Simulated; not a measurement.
# NaGdO2: geometry relaxation (part 1 of 3)

The run: geometry relaxation of NaGdO2 (P1, 16 atoms in the cell). Method and program: DFT PBE, scalar-relativistic, plane waves, PAW, spin-polarised.

The structure derives from an entry of the Crystallography Open Database. It belongs to a series of runs on one base structure; here: the perfect supercell shaken and relaxed. Figures and captions count atoms from 1; the log counts them from 0 in places.

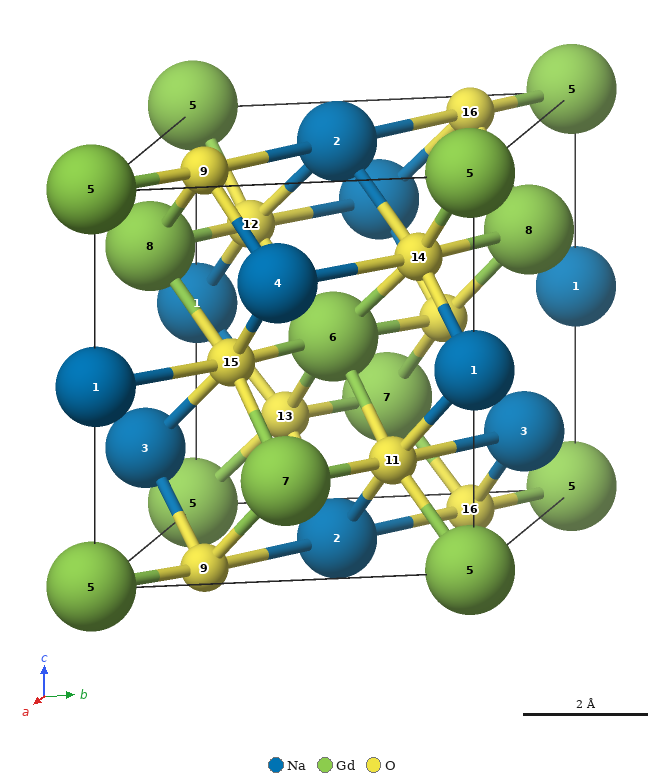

Fig. 1: The starting structure (ball-and-stick view of the cell of the calculation, seen slightly off an axis; atoms are numbered from 1 in the order of the input). An atom can appear more than once, as a periodic image.

## The input
```yaml
crystal:
  lattice:
    - [2.338749828, -2.338749828, -5.3145059933]
    - [2.338749828, -2.338749828, 5.3145059933]
    - [-4.677499656, -4.677499656, 0.0]
  atoms:
    - { symbol: Na, position: [-0.0079323047, 0.0001250696, 0.5076268747] }
    - { symbol: Na, position: [0.5073724492, 0.507583524, 1.0027112232] }
    - { symbol: Na, position: [0.5080341392, 0.0019348124, 0.2515683345] }
    - { symbol: Na, position: [-0.0153715233, 0.4784667236, 0.7468153151] }
    - { symbol: Gd, position: [-0.009737366, -0.0116820684, 0.004718969], spin: 7.48 }
    - { symbol: Gd, position: [0.5036159563, 0.4967478571, 0.5102136215], spin: 7.48 }
    - { symbol: Gd, position: [-0.0056311542, 0.5024627876, 0.2499466963], spin: 7.48 }
    - { symbol: Gd, position: [0.4994367751, 1.0122428716, 0.7573165168], spin: 7.48 }
    - { symbol: O, position: [0.7789824528, 0.2302959875, -0.0024392131] }
    - { symbol: O, position: [0.2920099163, 0.7305626391, 0.5024876331] }
    - { symbol: O, position: [0.77887117, 0.7273644312, 0.2470930166] }
    - { symbol: O, position: [0.2626970473, 0.2146225681, 0.754581866] }
    - { symbol: O, position: [0.2175042608, 0.2931454596, 0.2592141516] }
    - { symbol: O, position: [0.7309370938, 0.7825805416, 0.7473128855] }
    - { symbol: O, position: [0.71696574, 0.2838700658, 0.4991357854] }
    - { symbol: O, position: [0.2181469306, 0.7819735656, 1.0044288483] }
basis:
  ecutwfc: 420
  xc_grid: 2
kpoints:
  mp_grid: { grid: [2, 2, 2], shift: [0.5, 0.5, 0.5] }
hamiltonian:
  xc: pbe
scf:
  occupations: { method: gaussian, width: 0.02 }
  lower_state_search: "off"
output:
  forces: true
  stress: false
  eigenvalues: true
  populations: true
  hubbard: { sites: [{ species: Gd, l: f }] }
magnetization:
  spin_polarized: true
relax:
  adjacent_minimum: "off"
  f_tol: 0.03
  max_steps: 25
```

Command:
```bash
dft run input.yaml --threads 8 --pin off --max-ram 14336MiB --backend cpu --events-out ev --progress --plain --runs-dir out
```

## Log
```
Gd: projections on atomic orbitals take those of the free atom [Kr 4d10] 4f7 5s2 5p6 5d1 6s2, of charge +0.00 (hamiltonian.pseudopotentials.projection_atoms); the dataset's partial waves leave at most 2.5e-4 of an orbital's norm unspanned inside its sphere
Engine: dft, x86_64-unknown-linux-gnu
Pseudopotentials: kind: paw
Pseudopotential: Na, paw, valence charge 9, recommended cutoff 420 eV (normal), Na.paw
Pseudopotential: Gd, paw, valence charge 18, recommended cutoff 420 eV (normal), Gd.paw
Pseudopotential: O, paw, valence charge 6, recommended cutoff 420 eV (normal), O.paw
Functional definition: PBE
  parameter kappa = 0.804
  parameter beta = 0.06672455060314922
  exchange = pbe_x(kappa = kappa, mu = beta*pi^2/3)
  correlation = pbe_c(beta = beta)
Crystal: 16 atoms, lattice volume = 232.552 Å³
Basis set: ecut = 420 eV, 4541 PW (Γ), exchange–correlation on 90×90×90 points (8 copies of the dense FFT grid, shifted against one another)
Bands: 112, of which v1, the nominal top of the filled ones, is band 78 counted from 1 (77 counted from 0)
Symmetry: 1 space group operations
Space group: P1 (ITA 1), of the structure as read, at distance tolerance 6.1e-5 Å
Magnetic group: BNS 1.1 (UNI 1), of the structure as read, at distance tolerance 6.1e-5 Å
k-points: 4 of 8 (time reversal used)
Non-local potential: Na, projectors of the file, l = 0: 3, l = 1: 2, l = 2: 1
Non-local potential: Gd, projectors of the file, l = 0: 3, l = 1: 2, l = 2: 2, l = 3: 3
Non-local potential: O, projectors of the file, l = 0: 2, l = 1: 2, l = 2: 1
PAW form: soft (Blöchl's): semilocal exchange-correlation on the pseudo side does not see the compensation charge
PAW one-centre angular grid: Na, 110 points (default); XC on 64 Gauss nodes
PAW one-centre angular grid: Gd, 590 points (default); XC on 64 Gauss nodes
PAW one-centre angular grid: O, 110 points (default); XC on 64 Gauss nodes
Initial density: superposition of atomic densities (chi_scale 0.1, normalization cell, long waves kept (reshape's long-wave potential 0.01 eV rms))
Starting moments: Σ|m| = 29.92 μB on 4 of 16 sites
Initial wavefunctions: pseudopotential atomic-orbital guess
Functional: x = pbe(κ = 0.804, μ = 0.2195149727645171), c = pbe(β = 0.06672455060314922)
SCF iter   1: F=—  HF=-47830.353186 eV  |F-HF|=—  |Δ(HF+E_count)|=         —  Δρ=1.96e-1 (↑1.96e-1 ↓1.45e-1)  dr2=1.80e2  dr2_m=3.03e1  M=23.837 μB ∫|m|=23.942 μB  β_m=0.06  ethr=3.10e-3  ⟨swp⟩=5.8  Hψ=3564  notcnv=0  defer=17
Mixer restart at iter 1: flushing history
preconditioner: auto → Kerker (q_TF=auto, 2.553 Å⁻¹)  [metal: Δε(μ)=0.007 eV  Ē_g=14.266 eV  σ=0.020 eV  W_gap=0.20  n_scr=70 (ndim 8)  ℏωp=28.8 eV  f_vac=0.000  D(μ)=77.40/eV (n_scr^D=1840)]
spin=Collinear: Kerker preconditioning applied to the charge; magnetization (m = ρ↑ − ρ↓) channel mixes plain (no charge-response kernel on spin).
SCF iter   2: F=—  HF=-47827.470134 eV  |F-HF|=—  |Δ(HF+E_count)|=    2.88e0  Δρ=1.76e-1 (↑1.76e-1 ↓1.68e-1)  dr2=1.39e1  dr2_m=6.00e1  M=28.000 μB ∫|m|=28.032 μB  β_m=0.22  ethr=3.10e-3  ⟨swp⟩=3.6  Hψ=1572  notcnv=0  defer=134
Mixer restart at iter 2: flushing history
preconditioner: auto → Resta (q_TF=auto, 2.553 Å⁻¹)  ε∞=5.0  [insulator: Δε(μ)=0.766 eV  Ē_g=14.465 eV  σ=0.020 eV  W_gap=1.00  n_scr=70 (ndim 8)  ℏωp=28.8 eV  f_vac=0.000  D(μ)=0.00/eV (n_scr^D=0)  ε∞_Penn≈5.0]
spin=Collinear: Resta preconditioning applied to the charge; magnetization (m = ρ↑ − ρ↓) channel mixes plain (no charge-response kernel on spin).
SCF iter   3: F=—  HF=-47827.182596 eV  |F-HF|=—  |Δ(HF+E_count)|=   2.88e-1  Δρ=1.41e-1 (↑1.41e-1 ↓1.41e-1)  dr2=8.03e0  dr2_m=4.05e1  M=28.000 μB ∫|m|=28.062 μB  β_m=0.37  ethr=3.10e-3  ⟨swp⟩=1.5  Hψ=1393  notcnv=0  defer=126
Mixer restart at iter 3: flushing history
SCF iter   4: F=—  HF=-47825.869302 eV  |F-HF|=—  |Δ(HF+E_count)|=    1.31e0  Δρ=1.00e-1 (↑9.42e-2 ↓1.00e-1)  dr2=4.65e0  dr2_m=1.89e1  M=28.000 μB ∫|m|=28.049 μB  β_m=0.60  ethr=3.10e-3  ⟨swp⟩=2.0  Hψ=1156  notcnv=0  defer=126
Mixer restart at iter 4: flushing history
SCF iter   5: F=—  HF=-47824.108176 eV  |F-HF|=—  |Δ(HF+E_count)|=    1.76e0  Δρ=5.14e-2 (↑4.38e-2 ↓5.14e-2)  dr2=2.65e0  dr2_m=4.13e0  M=28.000 μB ∫|m|=28.011 μB  β_m=0.89  ethr=2.98e-3  ⟨swp⟩=2.0  Hψ=1275  notcnv=0  defer=131
Mixer restart at iter 5: flushing history
SCF iter   6: F=—  HF=-47826.335553 eV  |F-HF|=—  |Δ(HF+E_count)|=    2.23e0  Δρ=1.74e-2 (↑1.54e-2 ↓1.74e-2)  dr2=1.52e0  dr2_m=1.84e-1  M=28.000 μB ∫|m|=28.001 μB  β_m=0.30  ethr=1.70e-3  ⟨swp⟩=2.1  Hψ=1055  notcnv=0  defer=131
Mixer restart at iter 6: flushing history
spin-set hold released at iteration 6 (site moments contracting): the magnetisation degrees of freedom join the quasi-Newton model from the next iteration; the mixer history was flushed
SCF iter   7: F=—  HF=-47832.036735 eV  |F-HF|=—  |Δ(HF+E_count)|=    5.70e0  Δρ=1.28e-2 (↑1.12e-2 ↓1.28e-2)  dr2=8.87e-1  dr2_m=9.49e-2  M=28.000 μB ∫|m|=28.003 μB  β_m=0.65  ethr=9.72e-4  ⟨swp⟩=2.1  Hψ=1466  notcnv=0  defer=131
SCF iter   8: F=—  HF=-47837.453613 eV  |F-HF|=—  |Δ(HF+E_count)|=    5.42e0  Δρ=4.72e-3 (↑4.72e-3 ↓3.21e-3)  dr2=8.06e-2  dr2_m=3.14e-3  M=28.000 μB ∫|m|=28.029 μB  β_m=0.69  ethr=5.68e-4  ⟨swp⟩=2.9  Hψ=1666  notcnv=0  defer=131
SCF iter   9: F=—  HF=-47837.467498 eV  |F-HF|=—  |Δ(HF+E_count)|=   1.39e-2  Δρ=1.90e-3 (↑1.69e-3 ↓1.90e-3)  dr2=3.71e-2  dr2_m=1.08e-4  M=28.000 μB ∫|m|=28.030 μB  β_m=0.72  ethr=5.16e-5  ⟨swp⟩=2.9  Hψ=1555  notcnv=0  defer=130
SCF iter  10: F=—  HF=-47837.470593 eV  |F-HF|=—  |Δ(HF+E_count)|=   3.09e-3  Δρ=7.27e-4 (↑7.27e-4 ↓6.98e-4)  dr2=4.65e-3  dr2_m=2.40e-6  M=28.000 μB ∫|m|=28.029 μB  β_m=0.73  ethr=2.38e-5  ⟨swp⟩=2.2  Hψ=1336  notcnv=0  defer=128
SCF iter  11: F=—  HF=-47837.473076 eV  |F-HF|=—  |Δ(HF+E_count)|=   2.48e-3  Δρ=3.39e-4 (↑3.18e-4 ↓3.39e-4)  dr2=1.32e-3  dr2_m=6.47e-6  M=28.000 μB ∫|m|=28.033 μB  β_m=0.68  ethr=2.98e-6  ⟨swp⟩=2.5  Hψ=1414  notcnv=0  defer=128
SCF iter  12: F=—  HF=-47837.473216 eV  |F-HF|=—  |Δ(HF+E_count)|=   1.41e-4  Δρ=1.52e-4 (↑1.52e-4 ↓1.46e-4)  dr2=3.66e-4  dr2_m=3.12e-7  M=28.000 μB ∫|m|=28.032 μB  β_m=0.84  ethr=8.49e-7  ⟨swp⟩=2.0  Hψ=1483  notcnv=0  defer=128
SCF iter  13: F=—  HF=-47837.473508 eV  |F-HF|=—  |Δ(HF+E_count)|=   2.91e-4  Δρ=7.25e-5 (↑6.89e-5 ↓7.25e-5)  dr2=5.08e-5  dr2_m=1.92e-7  M=28.000 μB ∫|m|=28.032 μB  β_m=0.75  ethr=2.34e-7  ⟨swp⟩=2.0  Hψ=1328  notcnv=0  defer=128
SCF iter  14: F=-47837.473516 eV  HF=-47837.473520 eV  |F-HF|=3.22e-6  |Δ(HF+E_count)|=   1.18e-5  Δρ=2.82e-5 (↑2.68e-5 ↓2.82e-5)  dr2=7.21e-6  dr2_m=2.83e-8  M=28.000 μB ∫|m|=28.032 μB  ethr=1.44e-8  ⟨swp⟩=11.9  Hψ=4125  notcnv=0
SCF 1 converged in 14 iterations: F = -47837.473516 eV  dr2 = 7.21e-6
  greatest PAW one-centre occupation: 0.999 electrons in one spin orbital (limit 2), on the Na atom at site 0 (counted from 0), in its partial waves of l = 0
relax step   1: F+E_penalty+E_count = -47837.47351645 eV  Δ(F+E_penalty+E_count) = +0.000e0 eV  max|allowed force component| = 1.289e0 eV/Å  Δτ_max = 0.0000 Å  (14 SCF iters, dr2 threshold 2.25e-5 eV, accepted)
Initial density: handed on by an earlier stage of this run
Starting moments: Σ|m| = 29.92 μB on 4 of 16 sites; this step starts from the density that it was given
Initial wavefunctions: those handed on with the density
iter 1 solved again at ethr=6.28e-4 eV; its pass at ethr=3.10e-3 eV (dr2=9.80e-1 eV) is discarded
SCF iter   1: F=—  HF=-47832.728960 eV  |F-HF|=—  |Δ(HF+E_count)|=         —  Δρ=8.08e-2 (↑7.27e-2 ↓8.08e-2)  dr2=9.81e-1  dr2_m=1.23e1  M=28.000 μB ∫|m|=28.056 μB  β_m=0.30  ethr=6.28e-4  ⟨swp⟩=1.0  Hψ=4066  notcnv=0  defer=118
preconditioner: auto → Resta (q_TF=auto, 2.553 Å⁻¹)  ε∞=4.7  [insulator: Δε(μ)=3.050 eV  Ē_g=15.008 eV  σ=0.020 eV  W_gap=1.00  n_scr=70 (ndim 8)  ℏωp=28.8 eV  f_vac=0.065  D(μ)=0.00/eV (n_scr^D=0)  ε∞_Penn≈4.7]
spin=Collinear: Resta preconditioning applied to the charge; magnetization (m = ρ↑ − ρ↓) channel mixes plain (no charge-response kernel on spin).
SCF iter   2: F=—  HF=-47834.919574 eV  |F-HF|=—  |Δ(HF+E_count)|=    2.19e0  Δρ=5.85e-2 (↑5.22e-2 ↓5.85e-2)  dr2=3.32e-1  dr2_m=6.44e0  M=28.000 μB ∫|m|=28.048 μB  β_m=0.65  ethr=6.28e-4  ⟨swp⟩=2.5  Hψ=1531  notcnv=0  defer=118
SCF iter   3: F=—  HF=-47837.433601 eV  |F-HF|=—  |Δ(HF+E_count)|=    2.51e0  Δρ=6.86e-3 (↑6.86e-3 ↓6.73e-3)  dr2=3.33e-1  dr2_m=1.06e-2  M=28.000 μB ∫|m|=28.035 μB  β_m=0.55  ethr=2.13e-4  ⟨swp⟩=3.2  Hψ=1813  notcnv=0  defer=118
SCF iter   4: F=—  HF=-47837.367606 eV  |F-HF|=—  |Δ(HF+E_count)|=   6.60e-2  Δρ=8.93e-4 (↑6.13e-4 ↓8.93e-4)  dr2=2.10e-3  dr2_m=6.09e-4  M=28.000 μB ∫|m|=28.036 μB  β_m=0.68  ethr=2.13e-4  ⟨swp⟩=2.1  Hψ=1500  notcnv=0  defer=129
SCF iter   5: F=—  HF=-47837.366749 eV  |F-HF|=—  |Δ(HF+E_count)|=   8.57e-4  Δρ=3.00e-4 (↑2.91e-4 ↓3.00e-4)  dr2=4.88e-4  dr2_m=5.79e-5  M=28.000 μB ∫|m|=28.033 μB  β_m=0.68  ethr=1.34e-6  ⟨swp⟩=2.0  Hψ=1438  notcnv=0  defer=129
SCF iter   6: F=—  HF=-47837.366671 eV  |F-HF|=—  |Δ(HF+E_count)|=   7.86e-5  Δρ=1.56e-4 (↑1.55e-4 ↓1.56e-4)  dr2=1.85e-4  dr2_m=8.04e-6  M=28.000 μB ∫|m|=28.034 μB  β_m=0.60  ethr=3.13e-7  ⟨swp⟩=2.0  Hψ=1482  notcnv=0  defer=129
SCF iter   7: F=-47837.366619 eV  HF=-47837.366621 eV  |F-HF|=2.44e-6  |Δ(HF+E_count)|=   4.95e-5  Δρ=5.29e-5 (↑4.82e-5 ↓5.29e-5)  dr2=1.77e-5  dr2_m=1.50e-6  M=28.000 μB ∫|m|=28.034 μB  ethr=6.41e-8  ⟨swp⟩=11.4  Hψ=3946  notcnv=0
SCF 2 converged in 7 iterations: F = -47837.366619 eV  dr2 = 1.77e-5
relax step   2: F+E_penalty+E_count = -47837.36661864 eV  Δ(F+E_penalty+E_count) = +1.069e-1 eV  max|allowed force component| = 2.073e0 eV/Å  Δτ_max = 0.1961 Å  (7 SCF iters, dr2 threshold 1.00e-4 eV, rejected (line search))
SCF iter   1: F=—  HF=-47835.655014 eV  |F-HF|=—  |Δ(HF+E_count)|=         —  Δρ=5.66e-2 (↑5.06e-2 ↓5.66e-2)  dr2=4.27e-1  dr2_m=6.03e0  M=28.000 μB ∫|m|=28.030 μB  β_m=0.30  ethr=2.99e-3  ⟨swp⟩=4.6  Hψ=2387  notcnv=0  defer=88
preconditioner: auto → Resta (q_TF=auto, 2.553 Å⁻¹)  ε∞=4.7  [insulator: Δε(μ)=3.259 eV  Ē_g=15.040 eV  σ=0.020 eV  W_gap=1.00  n_scr=70 (ndim 8)  ℏωp=28.8 eV  f_vac=0.064  D(μ)=0.00/eV (n_scr^D=0)  ε∞_Penn≈4.7]
spin=Collinear: Resta preconditioning applied to the charge; magnetization (m = ρ↑ − ρ↓) channel mixes plain (no charge-response kernel on spin).
SCF iter   2: F=—  HF=-47836.634171 eV  |F-HF|=—  |Δ(HF+E_count)|=   9.79e-1  Δρ=4.09e-2 (↑3.64e-2 ↓4.09e-2)  dr2=1.61e-1  dr2_m=3.14e0  M=28.000 μB ∫|m|=28.030 μB  β_m=0.65  ethr=2.74e-4  ⟨swp⟩=2.4  Hψ=1771  notcnv=0  defer=128
SCF iter   3: F=—  HF=-47837.793566 eV  |F-HF|=—  |Δ(HF+E_count)|=    1.16e0  Δρ=3.88e-3 (↑3.88e-3 ↓3.81e-3)  dr2=1.05e-1  dr2_m=3.12e-3  M=28.000 μB ∫|m|=28.026 μB  β_m=0.55  ethr=1.04e-4  ⟨swp⟩=3.0  Hψ=1784  notcnv=0  defer=128
SCF iter   4: F=—  HF=-47837.772938 eV  |F-HF|=—  |Δ(HF+E_count)|=   2.06e-2  Δρ=6.46e-4 (↑4.27e-4 ↓6.46e-4)  dr2=1.26e-3  dr2_m=3.04e-4  M=28.000 μB ∫|m|=28.026 μB  β_m=0.71  ethr=6.75e-5  ⟨swp⟩=2.2  Hψ=1279  notcnv=0  defer=128
SCF iter   5: F=—  HF=-47837.772519 eV  |F-HF|=—  |Δ(HF+E_count)|=   4.19e-4  Δρ=1.52e-4 (↑1.52e-4 ↓1.45e-4)  dr2=8.50e-5  dr2_m=2.49e-5  M=28.000 μB ∫|m|=28.026 μB  β_m=0.81  ethr=8.10e-7  ⟨swp⟩=2.0  Hψ=1376  notcnv=0  defer=128
SCF iter   6: F=—  HF=-47837.772366 eV  |F-HF|=—  |Δ(HF+E_count)|=   1.53e-4  Δρ=1.06e-4 (↑1.06e-4 ↓8.74e-5)  dr2=7.44e-5  dr2_m=1.71e-6  M=28.000 μB ∫|m|=28.026 μB  β_m=0.67  ethr=5.45e-8  ⟨swp⟩=2.0  Hψ=1600  notcnv=0  defer=128
SCF iter   7: F=—  HF=-47837.772330 eV  |F-HF|=—  |Δ(HF+E_count)|=   3.60e-5  Δρ=3.47e-5 (↑2.81e-5 ↓3.47e-5)  dr2=7.84e-6  dr2_m=4.59e-7  M=28.000 μB ∫|m|=28.026 μB  β_m=0.74  ethr=4.77e-8  ⟨swp⟩=2.0  Hψ=1471  notcnv=0  defer=128
SCF iter   8: F=—  HF=-47837.772346 eV  |F-HF|=—  |Δ(HF+E_count)|=   1.59e-5  Δρ=1.87e-5 (↑1.87e-5 ↓1.76e-5)  dr2=2.87e-6  dr2_m=5.12e-8  M=28.000 μB ∫|m|=28.026 μB  β_m=0.69  ethr=5.02e-9  ⟨swp⟩=2.0  Hψ=1138  notcnv=0  defer=128
SCF iter   9: F=—  HF=-47837.772346 eV  |F-HF|=—  |Δ(HF+E_count)|=   1.63e-7  Δρ=5.99e-6 (↑5.99e-6 ↓5.88e-6)  dr2=4.54e-7  dr2_m=8.27e-9  M=28.000 μB ∫|m|=28.026 μB  β_m=0.85  ethr=1.84e-9  ⟨swp⟩=2.0  Hψ=1136  notcnv=0  defer=128
SCF iter  10: F=-47837.772346 eV  HF=-47837.772346 eV  |F-HF|=7.66e-8  |Δ(HF+E_count)|=   2.42e-7  Δρ=2.79e-6 (↑2.79e-6 ↓2.59e-6)  dr2=7.32e-8  dr2_m=5.10e-10  M=28.000 μB ∫|m|=28.026 μB  ethr=6.41e-11  ⟨swp⟩=12.5  Hψ=4052  notcnv=0
SCF 3 converged in 10 iterations: F = -47837.772346 eV  dr2 = 7.32e-8
relax step   3: F+E_penalty+E_count = -47837.77234602 eV  Δ(F+E_penalty+E_count) = -2.988e-1 eV  max|allowed force component| = 2.700e-1 eV/Å  Δτ_max = 0.0980 Å  (10 SCF iters, accepted)
```

Run time: the PBE relaxation behind this (16 atoms in its input) took 14 s of wall time on 8 threads of Intel Xeon 6975P-C (Granite Rapids), with a peak memory of 1.3 GiB. The host was shared, so the time is rough. The program was a development build.
